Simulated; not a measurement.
# Bi2S2O: one candidate structure, part 2 of 2

Where does Bi2S2O go from the start given, structure listed in a database for this formula (P4/nmm, No. 129)?

DFT PBEsol, scalar-relativistic, plane waves, PAW. The steps go on from the part before.

## (3) Relaxing cell and atoms

File input.yaml:

```yaml
crystal:
  lattice:
    - [3.95410139, 0.0, 0.0]
    - [0.0, 3.95410139, 0.0]
    - [0.0, 0.0, 14.05057958]
  atoms:
    - { symbol: Bi, position: [0.0, 0.5, 0.86649583] }
    - { symbol: Bi, position: [0.5, 0.0, 0.13350417] }
    - { symbol: Bi, position: [0.5, 0.0, 0.58909314] }
    - { symbol: Bi, position: [0.0, 0.5, 0.41090686] }
    - { symbol: S, position: [0.5, 0.0, 0.89431341] }
    - { symbol: S, position: [0.0, 0.5, 0.10568659] }
    - { symbol: S, position: [0.0, 0.5, 0.68748752] }
    - { symbol: S, position: [0.5, 0.0, 0.31251248] }
    - { symbol: O, position: [0.0, 0.0, 0.5] }
    - { symbol: O, position: [0.5, 0.5, 0.5] }
basis:
  ecutwfc: 420
kpoints:
  mp_grid: { grid: [8, 8, 2] }
hamiltonian:
  xc: pbesol
scf:
  occupations: { method: gaussian, width: 0.02 }
output:
  forces: true
  stress: true
  eigenvalues: true
relax:
  adjacent_minimum: "off"
  f_tol: 0.01
  max_steps: 80
  cell: { stress_tol: 0.05 }
```

On the command line:

```console
> dft run input.yaml --threads 1 --pin off --max-ram 2560MiB --backend cpu --events-out ev --progress --plain --runs-dir out
```

Output:

```text
Warning: RAYON_NUM_THREADS=1 ignored (pool sized by the plan → 1); use --threads N
Engine: dft, aarch64-unknown-linux-gnu
Pseudopotentials: kind: paw
Pseudopotential: Bi, paw, valence charge 15, recommended cutoff 420 eV (normal), Bi.paw
Pseudopotential: S, paw, valence charge 6, recommended cutoff 420 eV (normal), S.paw
Pseudopotential: O, paw, valence charge 6, recommended cutoff 420 eV (normal), O.paw
Functional definition: PBEsol
  exchange = pbesol_x
  correlation = pbesol_c
Crystal: 10 atoms, lattice volume = 219.680 Å³
Basis set: ecut = 420 eV, 4319 PW (Γ), exchange–correlation on 54×54×192 points (8 copies of the dense FFT grid, shifted against one another)
Bands: 58, of which v1, the nominal top of the filled ones, is band 48 counted from 1 (47 counted from 0)
Symmetry: 16 space group operations
Space group: P4/nmm (ITA 129), of the structure as read, at distance tolerance 6.0e-5 Å
k-points: 30 of 128
Non-local potential: Bi, projectors of the file, l = 0: 2, l = 1: 2, l = 2: 2, l = 3: 2
Non-local potential: S, projectors of the file, l = 0: 2, l = 1: 2, l = 2: 2
Non-local potential: O, projectors of the file, l = 0: 2, l = 1: 2, l = 2: 1
PAW form: soft (Blöchl's): semilocal exchange-correlation on the pseudo side does not see the compensation charge
PAW frozen core: Bi, regenerated for the run's functional, and the local potential with it (the file was generated under x = pbe(κ = 0.804, μ = 0.2195149727645171), c = pbe(β = 0.06672455060314922))
PAW frozen core: S, regenerated for the run's functional, and the local potential with it (the file was generated under x = pbe(κ = 0.804, μ = 0.2195149727645171), c = pbe(β = 0.06672455060314922))
PAW frozen core: O, regenerated for the run's functional, and the local potential with it (the file was generated under x = pbe(κ = 0.804, μ = 0.2195149727645171), c = pbe(β = 0.06672455060314922))
PAW one-centre angular grid: Bi, 590 points (default); XC on 64 Gauss nodes
PAW one-centre angular grid: S, 110 points (default); XC on 64 Gauss nodes
PAW one-centre angular grid: O, 110 points (default); XC on 64 Gauss nodes
Initial density: superposition of atomic densities (neutral atoms: chi_scale 0, normalization atom), corrected by the library's trained network
Initial wavefunctions: pseudopotential atomic-orbital guess
Functional: x = pbesol(κ = 0.804, μ = 0.12345679012345678), c = pbesol(β = 0.046)
SCF iter   1: F=—  HF=-53631.309715 eV  |F-HF|=—  |Δ(HF+E_count)|=         —  Δρ=9.61e-3  dr2=3.34e-1  ethr=1.77e-3  ⟨swp⟩=6.4  Hψ=7240  notcnv=0  defer=1
preconditioner: auto → Resta (q_TF=auto, 2.377 Å⁻¹)  ε∞=3.2  [insulator: Δε(μ)=0.911 eV  Ē_g=16.386 eV  σ=0.020 eV  W_gap=1.00  n_scr=50 (ndim 8)  ℏωp=24.5 eV  f_vac=0.004  D(μ)=0.00/eV (n_scr^D=0)  ε∞_Penn≈3.2]
SCF iter   2: F=—  HF=-53631.258731 eV  |F-HF|=—  |Δ(HF+E_count)|=   5.10e-2  Δρ=3.39e-3  dr2=4.96e-2  ethr=3.48e-4  ⟨swp⟩=2.0  Hψ=2225  notcnv=0  defer=91
SCF iter   3: F=—  HF=-53631.249953 eV  |F-HF|=—  |Δ(HF+E_count)|=   8.78e-3  Δρ=6.64e-4  dr2=1.62e-3  ethr=5.17e-5  ⟨swp⟩=2.0  Hψ=2380  notcnv=0  defer=97
SCF iter   4: F=—  HF=-53631.249817 eV  |F-HF|=—  |Δ(HF+E_count)|=   1.36e-4  Δρ=1.27e-4  dr2=5.82e-5  ethr=1.68e-6  ⟨swp⟩=2.0  Hψ=2245  notcnv=0  defer=97
SCF iter   5: F=—  HF=-53631.250155 eV  |F-HF|=—  |Δ(HF+E_count)|=   3.38e-4  Δρ=4.65e-5  dr2=5.05e-6  ethr=6.06e-8  ⟨swp⟩=2.4  Hψ=2685  notcnv=0  defer=97
SCF iter   6: F=—  HF=-53631.250157 eV  |F-HF|=—  |Δ(HF+E_count)|=   2.47e-6  Δρ=1.10e-5  dr2=5.57e-7  ethr=5.26e-9  ⟨swp⟩=2.1  Hψ=2324  notcnv=0  defer=97
SCF iter   7: F=-53631.250158 eV  HF=-53631.250158 eV  |F-HF|=1.93e-8  |Δ(HF+E_count)|=   2.84e-7  Δρ=3.11e-6  dr2=3.50e-8  ethr=1.04e-10  ⟨swp⟩=10.5  Hψ=8081  notcnv=0
SCF 1 converged in 7 iterations: F = -53631.250158 eV  dr2 = 3.50e-8
relax step   1: F+E_penalty+E_count = -53631.25015776 eV  Δ(F+E_penalty+E_count) = +0.000e0 eV  max|allowed force component| = 1.315e-1 eV/Å  Δτ_max = 0.0000 Å  P = -1.377 GPa  Ω = 219.680 Å³  (7 SCF iters, dr2 threshold 1.00e-7 eV, accepted)
Crystal: 10 atoms, lattice volume = 205.254 Å³
Basis set: ecut = 420 eV, 4053 PW (Γ), exchange–correlation on 54×54×192 points (8 copies of the dense FFT grid, shifted against one another)
Initial density: handed on by an earlier stage of this run
Initial wavefunctions: those handed on with the density
iter 1 solved again at ethr=2.50e-4 eV; its pass at ethr=3.10e-3 eV (dr2=2.40e-1 eV) is discarded
SCF iter   1: F=—  HF=-53631.138356 eV  |F-HF|=—  |Δ(HF+E_count)|=         —  Δρ=6.22e-3  dr2=2.41e-1  ethr=2.50e-4  ⟨swp⟩=1.9  Hψ=8332  notcnv=0
preconditioner: auto → Resta (q_TF=auto, 2.404 Å⁻¹)  ε∞=3.4  [insulator: Δε(μ)=0.973 eV  Ē_g=16.510 eV  σ=0.020 eV  W_gap=1.00  n_scr=50 (ndim 8)  ℏωp=25.4 eV  f_vac=0.000  D(μ)=0.00/eV (n_scr^D=0)  ε∞_Penn≈3.4]
SCF iter   2: F=—  HF=-53631.110560 eV  |F-HF|=—  |Δ(HF+E_count)|=   2.78e-2  Δρ=2.96e-3  dr2=2.63e-2  ethr=2.50e-4  ⟨swp⟩=2.6  Hψ=2075  notcnv=0
SCF iter   3: F=—  HF=-53631.106977 eV  |F-HF|=—  |Δ(HF+E_count)|=   3.58e-3  Δρ=8.82e-4  dr2=2.17e-3  ethr=2.74e-5  ⟨swp⟩=3.4  Hψ=3039  notcnv=0  defer=14
SCF iter   4: F=—  HF=-53631.106778 eV  |F-HF|=—  |Δ(HF+E_count)|=   1.99e-4  Δρ=1.48e-4  dr2=6.94e-5  ethr=2.26e-6  ⟨swp⟩=2.5  Hψ=2469  notcnv=0  defer=14
SCF iter   5: F=—  HF=-53631.107062 eV  |F-HF|=—  |Δ(HF+E_count)|=   2.84e-4  Δρ=5.14e-5  dr2=5.12e-6  ethr=7.23e-8  ⟨swp⟩=2.9  Hψ=3044  notcnv=0  defer=14
SCF iter   6: F=-53631.107066 eV  HF=-53631.107066 eV  |F-HF|=2.86e-8  |Δ(HF+E_count)|=   3.44e-6  Δρ=1.30e-5  dr2=2.86e-7  ethr=1.04e-9  ⟨swp⟩=8.5  Hψ=7916  notcnv=0
SCF 2 converged in 6 iterations: F = -53631.107066 eV  dr2 = 2.86e-7
relax step   2: F+E_penalty+E_count = -53631.10706569 eV  Δ(F+E_penalty+E_count) = +1.431e-1 eV  max|allowed force component| = 6.283e-1 eV/Å  Δτ_max = 0.1222 Å  P = +3.031 GPa  Ω = 205.254 Å³  energy of the carried Pulay correction = +1.313e-2 eV  (6 SCF iters, dr2 threshold 1.00e-6 eV, rejected (line search))
Crystal: 10 atoms, lattice volume = 215.357 Å³
Basis set: ecut = 420 eV, 4247 PW (Γ), exchange–correlation on 54×54×192 points (8 copies of the dense FFT grid, shifted against one another)
iter 1 solved again at ethr=1.18e-4 eV; its pass at ethr=3.10e-3 eV (dr2=1.14e-1 eV) is discarded
SCF iter   1: F=—  HF=-53631.295211 eV  |F-HF|=—  |Δ(HF+E_count)|=         —  Δρ=4.72e-3  dr2=1.11e-1  ethr=1.18e-4  ⟨swp⟩=2.3  Hψ=8542  notcnv=0
preconditioner: auto → Resta (q_TF=auto, 2.385 Å⁻¹)  ε∞=3.3  [insulator: Δε(μ)=0.932 eV  Ē_g=16.456 eV  σ=0.020 eV  W_gap=1.00  n_scr=50 (ndim 8)  ℏωp=24.8 eV  f_vac=0.001  D(μ)=0.00/eV (n_scr^D=0)  ε∞_Penn≈3.3]
SCF iter   2: F=—  HF=-53631.281460 eV  |F-HF|=—  |Δ(HF+E_count)|=   1.38e-2  Δρ=2.32e-3  dr2=1.40e-2  ethr=1.16e-4  ⟨swp⟩=2.6  Hψ=2122  notcnv=0
SCF iter   3: F=—  HF=-53631.279716 eV  |F-HF|=—  |Δ(HF+E_count)|=   1.74e-3  Δρ=6.78e-4  dr2=1.24e-3  ethr=1.46e-5  ⟨swp⟩=3.3  Hψ=3114  notcnv=0
SCF iter   4: F=—  HF=-53631.279673 eV  |F-HF|=—  |Δ(HF+E_count)|=   4.33e-5  Δρ=1.17e-4  dr2=5.04e-5  ethr=1.29e-6  ⟨swp⟩=2.3  Hψ=2202  notcnv=0
SCF iter   5: F=—  HF=-53631.279742 eV  |F-HF|=—  |Δ(HF+E_count)|=   6.86e-5  Δρ=4.24e-5  dr2=3.95e-6  ethr=5.25e-8  ⟨swp⟩=2.2  Hψ=2577  notcnv=0
SCF iter   6: F=—  HF=-53631.279997 eV  |F-HF|=—  |Δ(HF+E_count)|=   2.55e-4  Δρ=1.11e-5  dr2=2.56e-7  ethr=4.11e-9  ⟨swp⟩=2.0  Hψ=2521  notcnv=0
SCF iter   7: F=—  HF=-53631.279997 eV  |F-HF|=—  |Δ(HF+E_count)|=   1.41e-7  Δρ=3.16e-6  dr2=2.20e-8  ethr=2.66e-10  ⟨swp⟩=2.2  Hψ=2630  notcnv=0
SCF iter   8: F=—  HF=-53631.279997 eV  |F-HF|=—  |Δ(HF+E_count)|=   5.28e-9  Δρ=5.36e-7  dr2=6.86e-10  ethr=2.29e-11  ⟨swp⟩=2.2  Hψ=2708  notcnv=0
SCF iter   9: F=-53631.279997 eV  HF=-53631.279997 eV  |F-HF|=7.28e-12  |Δ(HF+E_count)|=  3.86e-10  Δρ=1.31e-7  dr2=6.25e-11  ethr=1.00e-12  ⟨swp⟩=5.4  Hψ=7065  notcnv=0
the search or the solves at the SCF's close seem to have found levels that the self-consistency loop had missed (the run counts 1). By its estimate they hold under 1e-12 electrons; where the run keeps them, the occupations were computed again with them
SCF 3 converged in 9 iterations: F = -53631.279997 eV  dr2 = 6.25e-11
relax step   3: F+E_penalty+E_count = -53631.27999717 eV  Δ(F+E_penalty+E_count) = -2.984e-2 eV  max|allowed force component| = 2.964e-2 eV/Å  Δτ_max = 0.0210 Å  P = -0.188 GPa  Ω = 215.357 Å³  energy of the carried Pulay correction = +3.843e-3 eV  (9 SCF iters, accepted)
[... 11 lines left out ...]
relax step   4: F+E_penalty+E_count = -53631.28160994 eV  Δ(F+E_penalty+E_count) = -1.613e-3 eV  max|allowed force component| = 2.030e-2 eV/Å  Δτ_max = 0.0088 Å  P = -0.002 GPa  Ω = 214.709 Å³  energy of the carried Pulay correction = +4.425e-3 eV  (6 SCF iters, dr2 threshold 1.50e-7 eV, accepted)
[... 12 lines left out ...]
relax step   5: F+E_penalty+E_count = -53631.28204157 eV  Δ(F+E_penalty+E_count) = -4.316e-4 eV  max|allowed force component| = 2.745e-2 eV/Å  Δτ_max = 0.0102 Å  P = -0.021 GPa  Ω = 214.561 Å³  energy of the carried Pulay correction = +4.559e-3 eV  (6 SCF iters, dr2 threshold 2.58e-8 eV, accepted)
[... 11 lines left out ...]
relax step   6: F+E_penalty+E_count = -53631.28215158 eV  Δ(F+E_penalty+E_count) = -1.100e-4 eV  max|allowed force component| = 4.667e-3 eV/Å  Δτ_max = 0.0010 Å  P = -0.005 GPa  Ω = 214.527 Å³  energy of the carried Pulay correction = +4.590e-3 eV  (6 SCF iters, dr2 threshold 4.71e-8 eV, accepted)
Initial wavefunctions: pseudopotential atomic-orbital guess (no wavefunctions were taken with the density)
iter 1 solved again at ethr=1.07e-7 eV; its pass at ethr=3.10e-3 eV (dr2=1.03e-4 eV) is discarded
SCF iter   1: F=—  HF=-53631.277738 eV  |F-HF|=—  |Δ(HF+E_count)|=         —  Δρ=8.65e-5  dr2=2.62e-6  ethr=1.07e-7  ⟨swp⟩=3.6  Hψ=12654  notcnv=0
preconditioner: auto → Resta (q_TF=auto, 2.386 Å⁻¹)  ε∞=3.3  [insulator: Δε(μ)=0.942 eV  Ē_g=16.460 eV  σ=0.020 eV  W_gap=1.00  n_scr=50 (ndim 8)  ℏωp=24.8 eV  f_vac=0.001  D(μ)=0.00/eV (n_scr^D=0)  ε∞_Penn≈3.3]
SCF iter   2: F=—  HF=-53631.278068 eV  |F-HF|=—  |Δ(HF+E_count)|=   3.30e-4  Δρ=4.05e-5  dr2=4.50e-7  ethr=2.73e-9  ⟨swp⟩=2.0  Hψ=2581  notcnv=0
SCF iter   3: F=—  HF=-53631.278069 eV  |F-HF|=—  |Δ(HF+E_count)|=   7.16e-7  Δρ=7.03e-6  dr2=1.71e-8  ethr=4.69e-10  ⟨swp⟩=2.0  Hψ=2497  notcnv=0
SCF iter   4: F=—  HF=-53631.278069 eV  |F-HF|=—  |Δ(HF+E_count)|=   2.68e-8  Δρ=4.66e-7  dr2=7.93e-10  ethr=1.78e-11  ⟨swp⟩=2.0  Hψ=2597  notcnv=0
iter 5 did not close the SCF: its close was put off for the readings that it lacked (scf_convergence_deferred on its scf_iter line)
SCF iter   5: F=-53631.278069 eV  HF=-53631.278069 eV  |F-HF|=0.00e0  |Δ(HF+E_count)|=  1.46e-11  Δρ=1.51e-7  dr2=3.32e-11  ethr=1.00e-12  ⟨swp⟩=2.2  Hψ=2149  notcnv=0
SCF iter   6: F=-53631.278069 eV  HF=-53631.278069 eV  |F-HF|=2.18e-11  |Δ(HF+E_count)|=  7.28e-12  Δρ=2.39e-8  dr2=1.99e-12  ethr=1.00e-12  ⟨swp⟩=3.0  Hψ=5595  notcnv=0
SCF 7 converged in 6 iterations: F = -53631.278069 eV  dr2 = 1.99e-12
relax step   7: F+E_penalty+E_count = -53631.27806867 eV  Δ(F+E_penalty+E_count) = +4.083e-3 eV  max|allowed force component| = 4.668e-3 eV/Å  Δτ_max = 0.0000 Å  P = -0.031 GPa  Ω = 214.527 Å³  stress off target by 3.89e-2 GPa  SCF on the basis re-selected at this cell (its energy is not comparable with the rows above)  (6 SCF iters)
basis re-selected at this cell: Δ(F+E_penalty+E_count) = +4.083e-3 eV, ΔP = -0.026 GPa vs the last step (what re-selecting the basis moved, of the pressure what is left beyond the Pulay correction that the steps carried, after the strain that the cell walked since its last selection, with what the two solves' SCF thresholds leave and, on support functions, any second-order correction that the steps lacked; it is no measure of the basis error at this ecutwfc). This SCF's stress stands 3.89e-2 GPa from its target on what of the cell is left free (relax.cell.stress_tol is 5.00e-2 GPa) and its largest allowed force component is 4.67e-3 eV/Å (relax.f_tol is 1.00e-2 eV/Å): within both
SCF converged after 6 iterations
Free energy (F): -53631.278069 eV
Harris-Foulkes:  -53631.278069 eV  (|F-HF|=2.18e-11)
Internal energy: -53631.278069 eV  (E = F + TS)
E sigma→0 (E₀):  -53631.278069 eV
Fermi energy:    9.229082 eV
--- Per-component energies (eV) ---
  E_band       = -396.445378
  E_kinetic    = 1979.478008
  E_local      = -8663.166932  (includes V_loc(G=0)·N_el)
  E_nonlocal   = 2472.948993
  E_hartree    = 3085.755772
  E_xc         = -1134.120335
  E_vxc        = -1116.005988  (∫ρ·V_xc dr)
  E_paw        = -44678.674845  (= ΣΔE_a)
  E_vpaw       = -1241.214047  (= ΣTr[D̂ρ^β])
  E_aug_tail   = 0.002995  (compensation charges beyond the density's cutoff)
  E_ewald      = -6694.179108
  E_core_change = 0.677382  (= ΣΔE_core)
  E_smearing   = -0.000000  (= −TS)
  E_closure    = 0.000000  (closes the sum)
  Σ components = -53631.278069   (vs F -53631.278069, Δ=0.00e0)
--- Forces (eV/Å), atoms counted from 1 ---
  atom   1  Bi     0.00000000     0.00000000     0.00180623
  atom   2  Bi     0.00000000     0.00000000    -0.00180623
  atom   3  Bi    -0.00000000     0.00000000     0.00406828
  atom   4  Bi     0.00000000     0.00000000    -0.00406828
  atom   5  S      0.00000000     0.00000000    -0.00466784
  atom   6  S      0.00000000     0.00000000     0.00466784
  atom   7  S     -0.00000000     0.00000000     0.00019258
  atom   8  S     -0.00000000     0.00000000    -0.00019258
  atom   9  O      0.00000000     0.00000000     0.00000000
  atom  10  O      0.00000000     0.00000000    -0.00000000
  max |Σ_I F_I| component: 8.42e-17 eV/Å
--- Stress (GPa, compression-positive) ---
       -0.038931       0.000000       0.000000
        0.000000      -0.038931       0.000000
        0.000000       0.000000      -0.015419
  P = ⅓ Tr σ = -0.0311 GPa (-0.311 kbar)
--- Band table (eV; the first three rows and the last of 30) ---
  k-point 0: bands = ["-14.0317", "-14.0305", "-13.9914", "-13.9905", "-13.9848", "-13.9800", "-13.9180", "-13.9180", "-13.9138", "-13.9138", "-13.7539", "-13.5788", "-13.5788", "-13.5766", "-13.5625", "-13.5448", "-13.5153", "-13.5124", "-13.5124", "-13.4889", "-10.1243", "-7.6590", "-5.4606", "-5.0496", "-3.4975", "-3.1761", "-0.8885", "0.4552", "0.8263", "1.9072", "3.6431", "3.6431", "4.6573", "5.3167", "5.3167", "5.7141", "5.7141", "6.1462", "6.4339", "6.6202", "6.6202", "7.2836", "7.5630", "7.5630", "7.7151", "7.8462", "7.9488", "7.9488", "10.2212", "11.0005", "12.6070", "12.7844", "12.8625", "12.8625", "13.5901", "13.7430", "13.7430", "13.7432"]
  k-point 1: bands = ["-14.0317", "-14.0306", "-13.9914", "-13.9905", "-13.9848", "-13.9800", "-13.9180", "-13.9180", "-13.9138", "-13.9138", "-13.7539", "-13.5788", "-13.5788", "-13.5766", "-13.5625", "-13.5448", "-13.5153", "-13.5124", "-13.5124", "-13.4889", "-10.1243", "-7.6590", "-5.4744", "-5.0178", "-3.6272", "-3.0419", "-0.8885", "0.1917", "1.2745", "1.6931", "3.6435", "3.6435", "4.6184", "5.3048", "5.3048", "5.7334", "5.7334", "6.3595", "6.4340", "6.6149", "6.6149", "7.1064", "7.5415", "7.5415", "7.6990", "7.7912", "7.9684", "7.9684", "10.3333", "11.1290", "12.5450", "12.7926", "12.9766", "12.9766", "13.3606", "13.4303", "13.4303", "13.5557"]
  k-point 2: bands = ["-14.0269", "-14.0259", "-13.9945", "-13.9937", "-13.9812", "-13.9768", "-13.9198", "-13.9176", "-13.9160", "-13.9137", "-13.7493", "-13.5800", "-13.5775", "-13.5684", "-13.5604", "-13.5428", "-13.5295", "-13.5265", "-13.5046", "-13.4907", "-10.0193", "-7.7263", "-5.3353", "-4.9299", "-3.4085", "-3.1285", "-1.0439", "0.2115", "0.4626", "1.5294", "3.6683", "3.7474", "4.4953", "5.3916", "5.4691", "5.8620", "6.0282", "6.2228", "6.4892", "6.5073", "6.6044", "6.9290", "7.5120", "7.6206", "7.7013", "7.8822", "7.9825", "8.0131", "10.7798", "11.3013", "12.3613", "12.5337", "12.5660", "12.6950", "13.1843", "13.2272", "13.6155", "13.7513"]
  k-point 29: bands = ["-14.0512", "-14.0512", "-13.9615", "-13.9615", "-13.9452", "-13.9452", "-13.9305", "-13.9305", "-13.9242", "-13.9242", "-13.7497", "-13.7497", "-13.5539", "-13.5539", "-13.5157", "-13.5157", "-13.5108", "-13.5108", "-13.4922", "-13.4922", "-8.4437", "-8.4437", "-3.1403", "-3.1403", "-2.8427", "-2.8427", "-1.7173", "-1.7173", "-0.5601", "-0.5601", "3.0658", "3.0658", "3.5983", "3.5983", "3.7929", "3.7929", "4.9866", "4.9866", "5.9174", "5.9174", "6.1512", "6.1512", "7.2475", "7.2475", "7.4066", "7.4066", "7.7045", "7.7045", "11.9197", "11.9197", "12.4779", "12.4779", "12.6385", "12.6385", "13.5383", "13.5383", "14.3244", "14.3244"]
--- Relaxed structure (6 steps of the walk, 5 accepted, 1 SCFs on fresh bases) ---
  F+E_penalty+E_count = -53631.27806867 eV   max|allowed force component| = 4.668e-3 eV/Å   (the final SCF, on the basis selected at the relaxed cell)
  cell:  # Å, volume = 214.5267 Å³
    - [3.933613281351858, 0.0, 0.0]
    - [-1.2620939154458447e-34, 3.933613281351858, 0.0]
    - [0.0, 0.0, 13.864300058805865]
  atoms:
    - { symbol: Bi, position: [3.289159334757927e-36, 0.5, 0.8680004301940317] }
    - { symbol: Bi, position: [0.5, 9.51311448953847e-39, 0.13199956980596805] }
    - { symbol: Bi, position: [0.5, 9.51311448953847e-39, 0.5908767881223287] }
    - { symbol: Bi, position: [-1.8479224895928434e-36, 0.5, 0.4091232118776712] }
    - { symbol: S, position: [0.5, 9.51311448953847e-39, 0.8956714708699476] }
    - { symbol: S, position: [5.47004083148487e-38, 0.5, 0.10432852913005226] }
    - { symbol: S, position: [1.1962741470594661e-36, 0.5, 0.6867289761452448] }
    - { symbol: S, position: [0.5, 9.51311448953847e-39, 0.3132710238547551] }
    - { symbol: O, position: [-1.5625290549066937e-36, -1.4269671734307705e-38, 0.49999999999999994] }
    - { symbol: O, position: [0.5, 0.5, 0.49999999999999994] }
```

Run time: 2.8 min. Hardware: 1 thread of Arm Neoverse V1, shared host; peak memory 0.61 GiB.

Relaxation path:

| step | energy from step 1 (eV/cell) | largest force component (eV/Å) | pressure (GPa) | volume (Å³) |
| --- | --- | --- | --- | --- |
| 1 | 0.0000 | 0.1315 | -1.38 | 219.68 |
| 2 | 0.1431 | 0.6283 | 3.03 | 205.25 |
| 3 | -0.0298 | 0.0296 | -0.19 | 215.36 |
| 4 | -0.0315 | 0.0203 | 0.00 | 214.71 |
| 5 | -0.0319 | 0.0275 | -0.02 | 214.56 |
| 6 | -0.0320 | 0.0047 | -0.01 | 214.53 |
| 7 | -0.0279 | 0.0047 | -0.03 | 214.53 |

Step 1 is the start. Step 7 repeats the geometry before it on a plane-wave basis chosen anew for that cell, so its energy need not be comparable with the rows above. Step 2 was tried and not accepted.

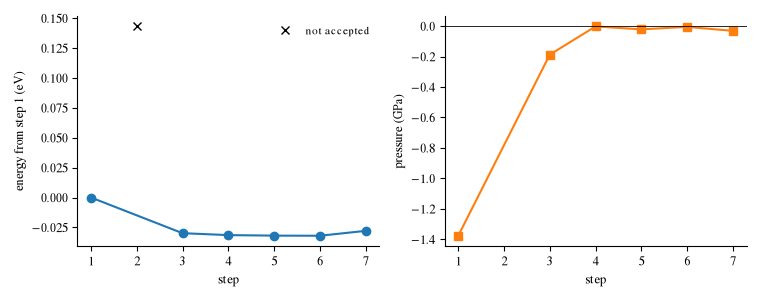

Energy and pressure along the relaxation.

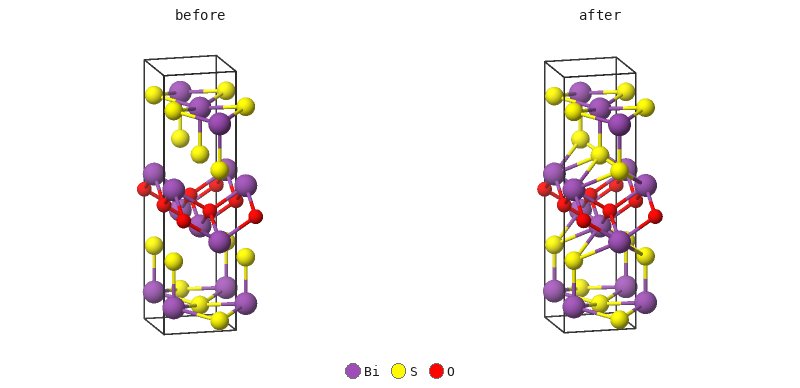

The structure before (left) and after (right) the relaxation, drawn at the same scale.

|  | before | after | change |
| --- | --- | --- | --- |
| a (Å) | 3.954 | 3.934 | -0.5 % |
| b (Å) | 3.954 | 3.934 | -0.5 % |
| c (Å) | 14.051 | 13.864 | -1.3 % |
| volume (Å³/atom) | 21.97 | 21.45 | -2.3 % |
| shortest distance (Å) | 2.340 | 2.336 | -0.2 % |
| space group (0.01 Å) | P4/nmm | P4/nmm | same |

Forces and stress were held to the start's 16 operations: a distortion of lower symmetry was not tested.

## (4) Results

The summary covers parts 1 to 2. Changes of volume or cell count from the first structure of part 1.

Formation energies count from the elements, computed with the same settings in runs not shown here.

| quantity | value |
| --- | --- |
| cell | a = 3.934 Å, b = 3.934 Å, c = 13.864 Å, α = 90.00°, β = 90.00°, γ = 90.00° |
| space group | P4/nmm (No. 129) |
| volume | 21.45 Å³/atom |
| gap on the mesh | 0.94 eV |
| formation energy from the elements | -0.715 eV/atom |

In words: The space group stayed P4/nmm, and from the first guess the volume went from 21.97 to 21.45 Å³/atom. With -0.71 eV/atom it lies under the elements, which doesn't yet make it stable against other compounds of them. These runs have no spin-orbit coupling; with Bi it would split and shift bands. Layers here are held mostly by dispersion, which this level lacks, so their spacing and the stiffness across them are unreliable there.

These are semilocal Kohn-Sham gaps, which aren't the measured quantity. Such gaps usually fall short of the measured ones; spin-orbit coupling, left out here, narrows gaps with Bi, so the two errors partly cancel.
